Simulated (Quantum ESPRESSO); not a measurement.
# SiO2 (Stishovite): functionals and potentials for phonons, part 2 of 5

Aim: how far do the phonons of SiO2 (Stishovite) hang on the functional and the potentials?

Quantum ESPRESSO 7.5; DFT LDA, scalar-relativistic, plane waves, PseudoDojo norm-conserving pseudopotentials.

So far. Step 2 (A first look): A gap of 5.7 eV opens on this mesh, so the crystal is taken as an insulator; the start stands at -5.9 GPa. Step 4 (Ground state): The cell stands at -0.056 GPa, close enough for phonons.

## 5. Zone-centre response

At q = 0 one unit cell holds all displacements; symmetry groups them into irreducible representations that are solved one by one. The response to a field gives ε∞ and the Born charges, which polar modes need.

Input file ph.in:

```
phonons
&inputph
   prefix = 'x'
   outdir = './tmp'
   fildyn = 'g.dyn'
   tr2_ph = 1.0d-18
   epsil = .true.
/
0.000000000000 0.000000000000 0.000000000000
```

Started as:

```sh
$ OMP_NUM_THREADS=1 mpirun -n 8 ph.x -nk 8 -in ph.in > ph.out
```

Log:

```text
[banners, grids, parts of the stress and lines that vanish by symmetry left out]
[banner, memory and clock lines left out]
Program PHONON v.7.5

     ./tmp/x.save/

     IMPORTANT: XC functional enforced from input :
     Exchange-correlation= PW
                           (   1   4   0   0   0   0   0)
     Any further DFT definition will be discarded
     Please, verify this is what you really want

     G-vector sticks info

     Reading collected, re-writing distributed wavefunctions in ./tmp/

     Number and degeneracy of irreps per q-point
       N         xq(1)         xq(2)         xq(3)   N irreps
       1   0.000000000   0.000000000   0.000000000      13
        1   1   1   1   2   1   1   1   1   2   2   2   2

     Calculation of q =    0.0000000   0.0000000   0.0000000

     phonons

     bravais-lattice index     =            6
     lattice parameter (alat)  =       7.8336  a.u.
     unit-cell volume          =     307.9429 (a.u.)^3
     number of atoms/cell      =            6
     number of atomic types    =            2
     kinetic-energy cut-off    =      84.0000  Ry
     charge density cut-off    =     336.0000  Ry
     convergence threshold     =      1.0E-18
     beta                      =       0.7000
     number of iterations used =            4
     Exchange-correlation= PW
                           (   1   4   0   0   0   0   0)

     celldm(1)=    7.83359  celldm(2)=    0.00000  celldm(3)=    0.64060
     celldm(4)=    0.00000  celldm(5)=    0.00000  celldm(6)=    0.00000

     crystal axes: (cart. coord. in units of alat)
               a(1) = (  1.0000  0.0000  0.0000 )
               a(2) = (  0.0000  1.0000  0.0000 )
               a(3) = (  0.0000  0.0000  0.6406 )

     reciprocal axes: (cart. coord. in units 2 pi/alat)
               b(1) = (  1.0000  0.0000  0.0000 )
               b(2) = (  0.0000  1.0000  0.0000 )
               b(3) = (  0.0000  0.0000  1.5610 )

     Atoms inside the unit cell:

     Cartesian axes

     site n.  atom      mass           positions (alat units)
        1  Si     28.0850   tau(    1) = (    0.00000    0.00000    0.00000  )
        2  Si     28.0850   tau(    2) = (    0.50000    0.50000    0.32030  )
        3  O      15.9990   tau(    3) = (    0.30562    0.30562    0.00000  )
        4  O      15.9990   tau(    4) = (    0.19438    0.80562    0.32030  )
        5  O      15.9990   tau(    5) = (    0.69438    0.69438    0.00000  )
        6  O      15.9990   tau(    6) = (    0.80562    0.19438    0.32030  )

     Computing dynamical matrix for
                    q = (   0.0000000   0.0000000   0.0000000 )

     17 Sym.Ops. (with q -> -q+G )

     G cutoff =  522.2777  (  32029 G-vectors)     FFT grid: ( 48, 48, 30)
     number of k points=    75
                       cart. coord. in units 2pi/alat
        k(    1) = (   0.0000000   0.0000000   0.0000000), wk =   0.0039062
        k(    2) = (   0.0000000   0.0000000   0.1951294), wk =   0.0078125
        k(    3) = (   0.0000000   0.0000000   0.3902588), wk =   0.0078125
        [... further k-points left out ...]

     PseudoPot. # 1 for Si read from file:
     ./pseudo/Si.upf
     Pseudo is Norm-conserving + core correction, Zval =  4.0

     PseudoPot. # 2 for O  read from file:
     ./pseudo/O.upf
     Pseudo is Norm-conserving + core correction, Zval =  6.0

     Mode symmetry, D_4h(4/mmm) point group:

     Electric field:
     Dielectric constant
     Born effective charges as d Force / d E

     Atomic displacements:
     There are   13 irreducible representations

     Representation     1      1 modes -  To be done

     Representation     2      1 modes -  To be done

[...]
Representation    12      2 modes -  To be done

     Representation    13      2 modes -  To be done

     Alpha used in Ewald sum =   2.8000

     Electric Fields Calculation

      iter #   1   av.it.:   6.5
      thresh= 1.000E-02 alpha_mix =  0.700 |ddv_scf|^2 =  1.740E-08

      [... iterations left out ...]
      iter #   8   av.it.:  11.9
      thresh= 7.099E-10 alpha_mix =  0.700 |ddv_scf|^2 =  6.372E-19

     End of electric fields calculation

          Dielectric constant in cartesian axis

          (       3.322199867       0.000000000       0.000000000 )
          (       0.000000000       3.322199867       0.000000000 )
          (       0.000000000       0.000000000       3.491563884 )

          Effective charges (d Force / dE) in cartesian axis without acoustic sum rule applied (asr)

           atom    1  Si    Mean Z*:        3.87219
      Ex  (        3.78911        0.34635        0.00000 )
      Ey  (        0.34635        3.78911        0.00000 )
      Ez  (        0.00000        0.00000        4.03835 )
           atom    2  Si    Mean Z*:        3.87219
      Ex  (        3.78911       -0.34635        0.00000 )
      Ey  (       -0.34635        3.78911        0.00000 )
      Ez  (        0.00000        0.00000        4.03835 )
           atom    3  O     Mean Z*:       -1.93604
      Ex  (       -1.89442       -0.55448        0.00000 )
      Ey  (       -0.55448       -1.89442        0.00000 )
      Ez  (       -0.00000       -0.00000       -2.01928 )
           atom    4  O     Mean Z*:       -1.93604
      Ex  (       -1.89442        0.55448        0.00000 )
      Ey  (        0.55448       -1.89442       -0.00000 )
      Ez  (        0.00000        0.00000       -2.01928 )
           atom    5  O     Mean Z*:       -1.93604
      Ex  (       -1.89442       -0.55448        0.00000 )
      Ey  (       -0.55448       -1.89442       -0.00000 )
      Ez  (        0.00000        0.00000       -2.01928 )
           atom    6  O     Mean Z*:       -1.93604
      Ex  (       -1.89442        0.55448        0.00000 )
      Ey  (        0.55448       -1.89442        0.00000 )
      Ez  (        0.00000        0.00000       -2.01928 )

          Effective charges Sum: Mean:        0.00023
              0.00054        0.00000        0.00000
             -0.00000        0.00054        0.00000
              0.00000        0.00000       -0.00040

          Effective charges (d Force / dE) in cartesian axis with asr applied:
           atom    1  Si    Mean Z*:        3.87215
      E*x (        3.78902        0.34635        0.00000 )
      E*y (        0.34635        3.78902        0.00000 )
      E*z (        0.00000        0.00000        4.03842 )
           atom    2  Si    Mean Z*:        3.87215
      E*x (        3.78902       -0.34635        0.00000 )
      E*y (       -0.34635        3.78902        0.00000 )
      E*z (        0.00000        0.00000        4.03842 )
           atom    3  O     Mean Z*:       -1.93608
[...]
atom    4  O     Mean Z*:       -1.93608
[...]
atom    5  O     Mean Z*:       -1.93608
[...]
atom    6  O     Mean Z*:       -1.93608
[...]
Representation #   1 mode #   1

     Self-consistent Calculation

[...]
[... iterations left out ...]
[...]
End of self-consistent calculation

     Convergence has been achieved

     Representation #   2 mode #   2

     Self-consistent Calculation

[...]
End of self-consistent calculation

     Convergence has been achieved

[...]
Convergence has been achieved

[...]
Convergence has been achieved

     Representation #   5 modes #   5   6

[...]
Convergence has been achieved

[...]
Convergence has been achieved

[...]
Convergence has been achieved

     Representation #   8 mode #   9

[...]
Convergence has been achieved

     Representation #   9 mode #  10

[...]
Convergence has been achieved

     Representation #  10 modes #  11  12

[...]
Convergence has been achieved

     Representation #  11 modes #  13  14

[...]
Convergence has been achieved

     Representation #  12 modes #  15  16

     Self-consistent Calculation

[...]
[... iterations left out ...]
[...]
End of self-consistent calculation

     Convergence has been achieved

     Representation #  13 modes #  17  18

     Self-consistent Calculation

      iter #   1   av.it.:   5.5
      thresh= 1.000E-02 alpha_mix =  0.700 |ddv_scf|^2 =  6.154E-08

      [... iterations left out ...]
      iter #   8   av.it.:  12.5
      thresh= 5.183E-10 alpha_mix =  0.700 |ddv_scf|^2 =  2.046E-19

     End of self-consistent calculation

     Convergence has been achieved

     Number of q in the star =    1
     List of q in the star:
          1   0.000000000   0.000000000   0.000000000

          Dielectric constant in cartesian axis

          (       3.322199867       0.000000000       0.000000000 )
          (       0.000000000       3.322199867       0.000000000 )
          (       0.000000000       0.000000000       3.491563884 )

          Effective charges (d Force / dE) in cartesian axis without acoustic sum rule applied (asr)

           atom    1  Si    Mean Z*:        3.87219
      Ex  (        3.78911        0.34635        0.00000 )
      Ey  (        0.34635        3.78911        0.00000 )
      Ez  (        0.00000        0.00000        4.03835 )
           atom    2  Si    Mean Z*:        3.87219
      Ex  (        3.78911       -0.34635        0.00000 )
      Ey  (       -0.34635        3.78911        0.00000 )
      Ez  (        0.00000        0.00000        4.03835 )
           atom    3  O     Mean Z*:       -1.93604
      Ex  (       -1.89442       -0.55448        0.00000 )
      Ey  (       -0.55448       -1.89442        0.00000 )
      Ez  (       -0.00000       -0.00000       -2.01928 )
           atom    4  O     Mean Z*:       -1.93604
      Ex  (       -1.89442        0.55448        0.00000 )
      Ey  (        0.55448       -1.89442       -0.00000 )
      Ez  (        0.00000        0.00000       -2.01928 )
           atom    5  O     Mean Z*:       -1.93604
      Ex  (       -1.89442       -0.55448        0.00000 )
      Ey  (       -0.55448       -1.89442       -0.00000 )
      Ez  (        0.00000        0.00000       -2.01928 )
           atom    6  O     Mean Z*:       -1.93604
      Ex  (       -1.89442        0.55448        0.00000 )
      Ey  (        0.55448       -1.89442        0.00000 )
      Ez  (        0.00000        0.00000       -2.01928 )

          Effective charges Sum: Mean:        0.00023
              0.00054        0.00000        0.00000
             -0.00000        0.00054        0.00000
              0.00000        0.00000       -0.00040

          Effective charges (d Force / dE) in cartesian axis with asr applied:
           atom    1  Si    Mean Z*:        3.87215
[...]
atom    2  Si    Mean Z*:        3.87215
[...]
atom    3  O     Mean Z*:       -1.93608
[...]
atom    4  O     Mean Z*:       -1.93608
[...]
atom    5  O     Mean Z*:       -1.93608
      E*x (       -1.89451       -0.55448        0.00000 )
      E*y (       -0.55448       -1.89451       -0.00000 )
      E*z (        0.00000        0.00000       -2.01921 )
           atom    6  O     Mean Z*:       -1.93608
      E*x (       -1.89451        0.55448        0.00000 )
      E*y (        0.55448       -1.89451        0.00000 )
      E*z (        0.00000        0.00000       -2.01921 )

     Diagonalizing the dynamical matrix

     q = (    0.000000000   0.000000000   0.000000000 )

 **************************************************************************
     freq (    1) =      -0.153720 [THz] =      -5.127549 [cm-1]
     freq (    2) =       0.055131 [THz] =       1.838977 [cm-1]
     freq (    3) =       0.055131 [THz] =       1.838977 [cm-1]
     freq (    4) =       6.643270 [THz] =     221.595627 [cm-1]
     freq (    5) =      11.588228 [THz] =     386.541673 [cm-1]
     freq (    6) =      14.112362 [THz] =     470.737719 [cm-1]
     freq (    7) =      14.112362 [THz] =     470.737719 [cm-1]
     freq (    8) =      17.580032 [THz] =     586.406752 [cm-1]
     freq (    9) =      17.580032 [THz] =     586.406752 [cm-1]
     freq (   10) =      17.640349 [THz] =     588.418698 [cm-1]
     freq (   11) =      17.640349 [THz] =     588.418698 [cm-1]
     freq (   12) =      17.904602 [THz] =     597.233223 [cm-1]
     freq (   13) =      19.793321 [THz] =     660.234137 [cm-1]
     freq (   14) =      22.648798 [THz] =     755.482581 [cm-1]
     freq (   15) =      22.850730 [THz] =     762.218295 [cm-1]
     freq (   16) =      24.752447 [THz] =     825.652772 [cm-1]
     freq (   17) =      24.752447 [THz] =     825.652772 [cm-1]
     freq (   18) =      28.492287 [THz] =     950.400383 [cm-1]
 **************************************************************************

     Mode symmetry, D_4h(4/mmm) point group:

     freq (   1-   1) =         -5.1  [cm-1]   --> A_2u X_4' M_4'  I
     freq (   2-   3) =          1.8  [cm-1]   --> E_u  X_5' M_5'  I
     freq (   4-   4) =        221.6  [cm-1]   --> B_1g X_2  M_2   R
     freq (   5-   5) =        386.5  [cm-1]   --> B_1u X_2' M_2'
     freq (   6-   7) =        470.7  [cm-1]   --> E_u  X_5' M_5'  I
     freq (   8-   9) =        586.4  [cm-1]   --> E_g  X_5  M_5   R
     freq (  10-  11) =        588.4  [cm-1]   --> E_u  X_5' M_5'  I
     freq (  12-  12) =        597.2  [cm-1]   --> A_2g X_4  M_4
     freq (  13-  13) =        660.2  [cm-1]   --> A_2u X_4' M_4'  I
     freq (  14-  14) =        755.5  [cm-1]   --> A_1g X_1  M_1   R
     freq (  15-  15) =        762.2  [cm-1]   --> B_1u X_2' M_2'
     freq (  16-  17) =        825.7  [cm-1]   --> E_u  X_5' M_5'  I
     freq (  18-  18) =        950.4  [cm-1]   --> B_2g X_3  M_3   R
```

Elapsed: 8.1 min, on 8 MPI ranks of Arm Neoverse V2, shared host; 65 min of CPU time.

This step gave:

* miss of the charge sum rule: 5.40e-4 e
* largest acoustic frequency at the zone centre before the sum rule: -5.13 cm⁻¹
* highest optical zone-centre mode (no LO-TO term): 950.4 cm⁻¹
* lowest optical zone-centre mode: 221.6 cm⁻¹
* mean high-frequency dielectric constant: 3.379
* largest Born charge in size (third of the trace): 3.872 e

Born charge (rows field, columns displacement), before the sum rule (e), principal values of the symmetric part by kind of site:

| atom | atoms with these values | low | middle | high | mean |
| --- | --- | --- | --- | --- | --- |
| Si1 | 2 | 3.44 | 4.04 | 4.14 | 3.87 |
| O3 | 4 | -2.45 | -2.02 | -1.34 | -1.94 |

In full for Si1:

```
3.79 0.35 0.00
0.35 3.79 0.00
0.00 0.00 4.04
```

High-frequency dielectric tensor:

```
3.32 0.00 0.00
0.00 3.32 0.00
0.00 0.00 3.49
```

The acoustic modes at Γ come out as far as 5.1 cm⁻¹ from zero, where they should vanish, a small numerical error; the Born charges miss their sum rule by 5.4e-4 e, which is good.

## 6. Modes with the sum rule

A rigid shift of the crystal must cost nothing, but grids and finite bases break this; the acoustic sum rule is imposed before the matrix is diagonalised again. With Born charges the intensities follow, and the static dielectric tensor.

Input file dynmat.in:

```
&input
   fildyn = 'g.dyn'
   asr = 'crystal'
   fileig = 'dynmat.eig'
   lperm = .true.
/
```

Started as:

```sh
$ dynmat.x -in dynmat.in > dynmat.out
```

Log:

```text
[banner, memory and clock lines left out]
Program DYNMAT v.7.5

     Reading Dynamical Matrix from file g.dyn
     ...Force constants read
     ...epsilon and Z* read
     Acoustic Sum Rule: || Z*(ASR) - Z*(orig)|| =    3.534735E-04
     Acoustic Sum Rule: ||dyn(ASR) - dyn(orig)||=    5.758900E-05
     A direction for q was not specified:TO-LO splitting will be absent

     Polarizability (A^3 units)
     multiply by 0.557760 for Clausius-Mossotti correction
         8.432635    0.000000    0.000000
         0.000000    8.432635    0.000000
         0.000000    0.000000    9.047649

     IR activities are in (D/A)^2/amu units

# mode   [cm-1]    [THz]      IR
    1     -0.00   -0.0000    0.0000
    2      0.00    0.0000    0.0000
    3      0.00    0.0000    0.0000
    4    221.60    6.6433    0.0000
    5    386.54   11.5882    0.0000
    6    470.74   14.1123   28.7997
    7    470.74   14.1123   28.7997
    8    586.41   17.5800    0.0000
    9    586.41   17.5800    0.0000
   10    588.42   17.6403    4.9712
   11    588.42   17.6403    4.9712
   12    597.23   17.9046    0.0000
   13    660.24   19.7936   50.3125
   14    755.48   22.6488    0.0000
   15    762.22   22.8507    0.0000
   16    825.65   24.7524   12.4896
   17    825.65   24.7524   12.4896
   18    950.40   28.4923    0.0000

Electronic dielectric permittivity tensor (relative, adimensional)
         3.322200    0.000000    0.000000
         0.000000    3.322200    0.000000
         0.000000    0.000000    3.491564

 ... with zone-center polar mode contributions
        10.924121    0.000000   -0.000000
        -0.000000   10.924121   -0.000000
        -0.000000   -0.000000    8.886025

  6) =      14.112312 [THz] =     470.736047 [cm-1]
[end of the log left out, with the tail of the file of modes that dynmat.x writes under the same name]
```

The job ended after 0.47 s (1 thread).

Read from the output:

| Item | Value |
| --- | --- |
| mean static dielectric constant | 10.24 |

Unit eigenvectors of the mass-weighted matrix after the sum rule; no LO-TO term. Modes at Γ, with each element's share of the kinetic energy:

| mode | frequency (cm⁻¹) | Si % | O % |
| --- | --- | --- | --- |
| 1 | 0.0 | 47 | 53 |
| 2 | 0.0 | 47 | 53 |
| 3 | 0.0 | 47 | 53 |
| 4 | 221.6 | 0 | 100 |
| 5 | 386.5 | 81 | 19 |
| 6 | 470.7 | 44 | 56 |
| 7 | 470.7 | 44 | 56 |
| 8 | 586.4 | 0 | 100 |
| 9 | 586.4 | 0 | 100 |
| 10 | 588.4 | 63 | 37 |
| 11 | 588.4 | 63 | 37 |
| 12 | 597.2 | 0 | 100 |
| 13 | 660.2 | 53 | 47 |
| 14 | 755.5 | 0 | 100 |
| 15 | 762.2 | 19 | 81 |
| 16 | 825.6 | 46 | 54 |
| 17 | 825.6 | 46 | 54 |
| 18 | 950.4 | 0 | 100 |

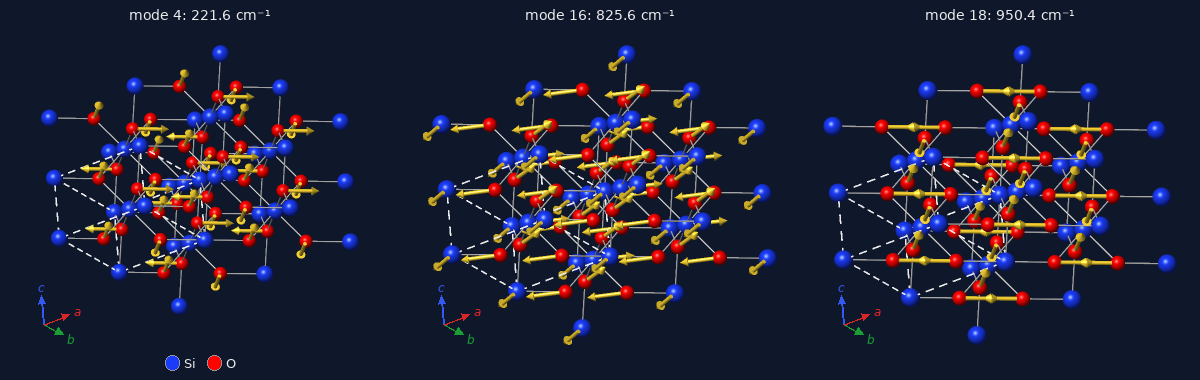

Displacement patterns of modes 4, 16 and 18 at Γ; arrows are exaggerated. 2×2×2 cells are drawn. Some periodic images of atoms are drawn too.

Degenerate modes summed, no LO-TO term. Lines of the infrared spectrum (strongest = 100):

| position (cm⁻¹) | lines merged | IR intensity, relative |
| --- | --- | --- |
| 222 | 1 | 0.0 |
| 387 | 1 | 0.0 |
| 471 | 2 | 100 |
| 586 | 2 | 0.0 |
| 588 | 2 | 17 |
| 597 | 1 | 0.0 |
| 660 | 1 | 87 |
| 755 | 1 | 0.0 |
| 762 | 1 | 0.0 |
| 826 | 2 | 43 |
| 950 | 1 | 0.0 |

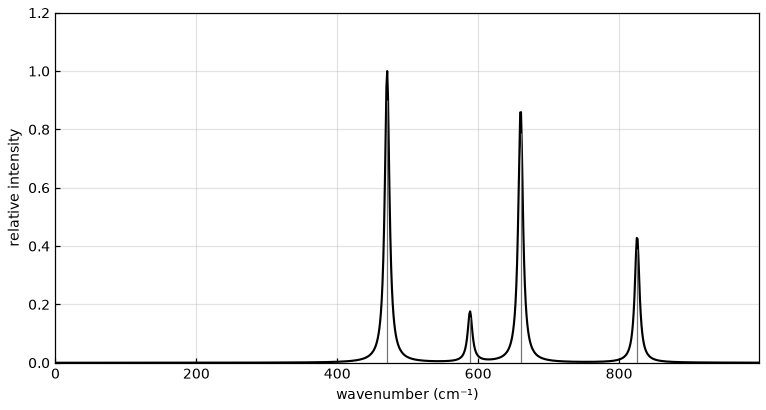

The infrared spectrum, broadened with Lorentzians of width 8 cm⁻¹; bars mark the lines.

Static dielectric tensor (ions relaxed, fixed cell):

```
10.92  0.00  0.00
 0.00 10.92  0.00
 0.00  0.00  8.89
```

The rule moves no optical mode by more than 0.1 cm⁻¹.

## 7. Modes along a direction of q (1 0 0)

A longitudinal polar mode sets up a macroscopic field that stiffens it; the term hangs on the direction from which q goes to zero.

Input file dynmat.in:

```
&input
   fildyn = 'g.dyn'
   asr = 'crystal'
   fileig = 'dynmat.eig'
   q(1) = 1.0
   q(2) = 0.0
   q(3) = 0.0
/
```

Started as:

```sh
$ dynmat.x -in dynmat.in > dynmat.out
```

Log:

```text
[banner, memory and clock lines left out]
Program DYNMAT v.7.5

     Reading Dynamical Matrix from file g.dyn
     ...Force constants read
     ...epsilon and Z* read
     Acoustic Sum Rule: || Z*(ASR) - Z*(orig)|| =    3.534735E-04
     Acoustic Sum Rule: ||dyn(ASR) - dyn(orig)||=    5.758900E-05

     Polarizability (A^3 units)
     multiply by 0.557760 for Clausius-Mossotti correction
         8.432635    0.000000    0.000000
         0.000000    8.432635    0.000000
         0.000000    0.000000    9.047649

     IR activities are in (D/A)^2/amu units

# mode   [cm-1]    [THz]      IR
    1     -0.00   -0.0000    0.0000
    2     -0.00   -0.0000    0.0000
    3      0.00    0.0000    0.0000
    4    221.60    6.6433    0.0000
    5    386.54   11.5882    0.0000
    6    470.74   14.1123   28.7997
    7    565.48   16.9525    0.4965
    8    586.41   17.5800    0.0000
    9    586.41   17.5800    0.0000
   10    588.42   17.6403    4.9712
   11    597.23   17.9046    0.0000
   12    660.24   19.7936   50.3125
   13    704.13   21.1094    5.2267
   14    755.48   22.6488    0.0000
   15    762.22   22.8507    0.0000
   16    825.65   24.7524   12.4896
   17    950.40   28.4923    0.0000
   18   1041.53   31.2244   40.5374

[end of the log left out, with the tail of the file of modes that dynmat.x writes under the same name]
```

Wall time 0.47 s (1 thread).

This step gave:

| Item | Value |
| --- | --- |
| highest mode moved by the LO-TO term | 1042 cm⁻¹ |

Zone-centre frequencies as printed; negative means imaginary. Modes:

| mode | frequency (cm⁻¹) |
| --- | --- |
| 1 | 0 |
| 2 | 0 |
| 3 | 0 |
| 4 | 221.6 |
| 5 | 386.5 |
| 6 | 470.7 |
| 7 | 565.5 |
| 8 | 586.4 |
| 9 | 586.4 |
| 10 | 588.4 |
| 11 | 597.2 |
| 12 | 660.2 |
| 13 | 704.1 |
| 14 | 755.5 |
| 15 | 762.2 |
| 16 | 825.6 |
| 17 | 950.4 |
| 18 | 1042 |

The field moves 3 modes; the highest of them now lies at 1042 cm⁻¹, where the highest that moved away lay at 826.

[end of part 2 of 5]

[Host names and launcher messages were left out of these logs when they were recorded.]

[Logs are printed without paths, hosts, clocks, repeated set-up lines and the standing remarks that a program may print on its own settings, such as how far it seeks lower states.]

[Hosts, paths, dates, database ids (printed as entryN), source tags and the programs' standing remarks are cut or masked in the printed files.]
